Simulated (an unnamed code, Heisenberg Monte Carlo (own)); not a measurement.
# hypothetical NaVBr3: the spin model worked by hand

Given the computed couplings of hypothetical NaVBr3, work out by hand what they imply, and check the program's own numbers.

Main program and level: unnamed code; LDA with U = 2.56 eV on V d; plane-wave spin-polarised DFT, collinear, default PAW files, exchange couplings from one run's states.

In doubt: couplings from runs with rigid moments are approximate, which bears on exchange couplings and what follows from them.

### 1. The starting structure

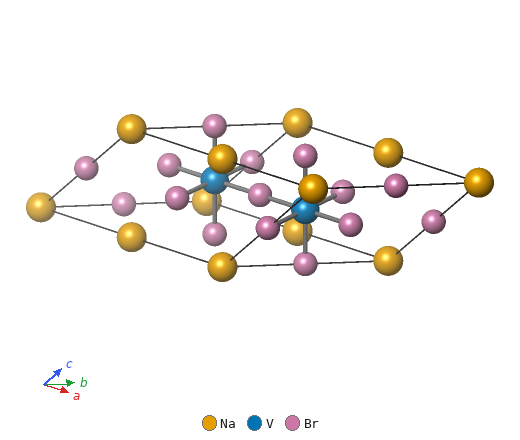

The cell as given, from a free direction (sodium orange, vanadium blue, bromine pink). Some periodic images of atoms are drawn too.

### 2. Given

File input.yaml:

```yaml
crystal:
  lattice:
    - [10.24117678, 0.0, 0.0]
    - [5.12058839, 5.12058839, 0.0]
    - [5.12058839, 0.0, 5.12058839]
  atoms:
    - { symbol: Na, position: [0.0, 0.0, 0.0] }
    - { symbol: Na, position: [0.5, 0.0, 0.0] }
    - { symbol: V, position: [0.75, 0.5, 0.5], spin: 2.5 }
    - { symbol: V, position: [0.25, 0.5, 0.5], spin: -2.5 }
    - { symbol: Br, position: [0.0, 0.0, 0.5] }
    - { symbol: Br, position: [0.5, 0.0, 0.5] }
    - { symbol: Br, position: [0.0, 0.5, 0.0] }
    - { symbol: Br, position: [0.5, 0.5, 0.0] }
    - { symbol: Br, position: [0.5, 0.5, 0.5] }
    - { symbol: Br, position: [0.0, 0.5, 0.5] }
magnetization:
  spin_polarized: true
kpoints:
  mp_grid: { grid: [3, 6, 6] }
  band_path:
    path:
      - [0.0, 0.0, 0.0]
      - [0.0, 0.5, 0.0]
      - [0.25, 0.625, 0.25]
      - [0.75, 0.75, 0.375]
      - [0.0, 0.0, 0.0]
      - [0.5, 0.5, 0.5]
      - [0.5, 0.75, 0.25]
    npoints: 11
hamiltonian:
  xc: lda
  hubbard:
    sites: [{ species: V, l: d, u_eff: 2.56, starting_ns: occupation_matrices }]
scf:
  occupations: { method: fermi_dirac, width: 0.05 }
  lower_state_search: "off"
output:
  write_bands: true
  eigenstates:
    nscf_kmesh: { grid: [4, 8, 8] }
    top_band: c86
    exchange_couplings: { magnetic: [{ species: V }] }
checkpoint:
  read: ground.run
```

On the command line:

```sh
> dft run input.yaml --threads 2 --pin off --max-ram 5120MiB --backend cpu --events-out ev --progress --plain --runs-dir out
```

Numbers of over 12 decimals in the logs are rounded to 6 here.

What it wrote:

```text
[...]
k-point 0 ↑: bands = [... 39 lower, 3.2775, 3.4992, 3.4992, 3.4992, 6.2052, 6.4294, 6.4294, 6.8542, ... 9 higher]
  k-point 1 ↑: bands = [... 39 lower, 3.2732, 3.4952, 3.7366, 3.7366, 6.4312, 6.5237, 6.6372, 7.1217, ... 9 higher]
  k-point 2 ↑: bands = [... 39 lower, 3.2645, 3.4890, 4.0317, 4.0317, 6.4343, 6.4721, 7.4462, 7.7568, ... 9 higher]
  k-point 9 ↓: bands = [... 39 lower, 2.9225, 3.7325, 3.9044, 3.9454, 6.7013, 6.7582, 7.6541, 7.8994, ... 9 higher]
Occupation matrices written to <dir>
[key lines of the parts left out:]
SCF converged after 11 iterations
Magnetization: -0.0000 μB (43.0000 up, 43.0000 down)
Free energy (F): -24823.506052 eV
Fermi energy:    5.220970 eV
```

Wall time 13 min (2 threads of Arm Neoverse V1, shared host); peak memory 3 GiB.

This run about the antiferromagnetic state, at constrained moments, gave the couplings below. The convention is E = −Σ J_ij e_i·e_j over ordered pairs of unit vectors, so every pair counts twice and J > 0 favours parallel moments. The V atoms that carry the moments see the same couplings, so one of them stands for all; s is +1 for neighbours whose moment is parallel in this state and −1 for opposed ones.

```tsv
distance (Å)	neighbours z	s	J (meV)
5.12	6	-1	-5.26
7.24	12	+1	-0.184
```

Shells beyond 7.24 Å are left out: from this cut on the running sum stays, over the next shells, within 2.5 % of the sum out to 10.2 Å, so closeness to the program's value is partly built in; the exercise shows the formula.

### 3. The molecular field

Replace the neighbours of one spin by their thermal mean, ⟨e_j⟩ = s_j m ẑ. Since each pair enters the energy twice, the spin feels E = −h e_z with h = 2 J₀ m and J₀ = Σ z s J. A classical unit vector in this field has m = L(h/k_BT), and the Langevin function starts as L(x) ≈ x/3. A solution with m ≠ 0 first appears where 2 J₀/(3 k_BT) = 1.

| distance (Å) | z × s × J | term (meV) | running J₀ (meV) | 2 J₀/3k_B (K) |
| --- | --- | --- | --- | --- |
| 5.12 | 6 × (-1) × (-5.26) | 31.6 | 31.6 | 244 |
| 7.24 | 12 × (+1) × (-0.184) | -2.21 | 29.4 | 227 |

With k_B = 0.08617 meV/K: T = 2 × 29.35 / (3 × 0.08617) = 227 K. The program, summing all shells, gives 222 K.

### 4. A check against total energies

The energy of a collinear order is −Σ z s J a spin, with the signs s of that order. Summed by program over every pair out to 10.2 Å, against the free energies of self-consistent runs at a smearing of 0.05 eV (meV a magnetic atom, above «antiferro q=(1/2,1/2,1/2) +−»; q in fractions of the reciprocal vectors of the smallest cell):

| typed order | from the couplings | self-consistent | largest moment (μB) |
| --- | --- | --- | --- |
| antiferro q=(0,1/2,1/2) +− | 18.1 | 18.3 | 2.50 |
| antiferro q=(0,0,1/2) +− | 39.1 | 39.6 | 2.49 |
| ferro + | 63.1 | 63.6 | 2.49 |

### 5. Summary of results

```json
{
  "J₀ from the table": "29.4 meV",
  "mean-field temperature by hand": "227 K",
  "mean-field temperature of the program": "222 K"
}
```

The table gives J₀ = 29.4 meV and a mean-field temperature of 227 K, 2.2 % from the program's value. Summed by distance, the neighbours at 5.12 Å support the order most, with 31.6 meV. The negative terms, 1 of 2, work against the order and lower J₀ by 2.21 meV together. The couplings miss the energies of the other orders by up to 1 %; leaving out the last 1 Å of pairs moves the sums by under 0.01 meV. Fluctuations lower the estimate: 137 K by Tyablikov, 148 K by Monte Carlo (own code), smoothed heat-capacity peak and 162 K by its susceptibility peak, against 222 K in mean field.

**Limits.** In sibling runs with other settings (the kind of rotation, Hund's J and double counting; 2 of 3 at rigid moments) the mean-field temperature, where this order stays the lowest by its couplings, runs from 145 to 220 K. This exercise is set only for crystals whose listed pairs give the program's mean-field value within 4 %, so that agreement is no test of the method. Temperatures are for classical spins of fixed length. The program's own search for lower states was off in the run that this rests on. The compound is invented; its stability against other structures was not tested.

[Logs and program files are shortened in this print: banners, set-up blocks, solver, clock and traceback lines can be left out without a mark of their own.]

[Logs are printed without paths, hosts, clocks, repeated set-up lines and the standing remarks that a program may print on its own settings, such as how far it seeks lower states.]

[Hosts, paths, dates, database ids (printed as entryN), source tags and the programs' standing remarks are cut or masked in the printed files.]

[Where a cell is said to come from a database of computed structures, the database is the Materials Project.]
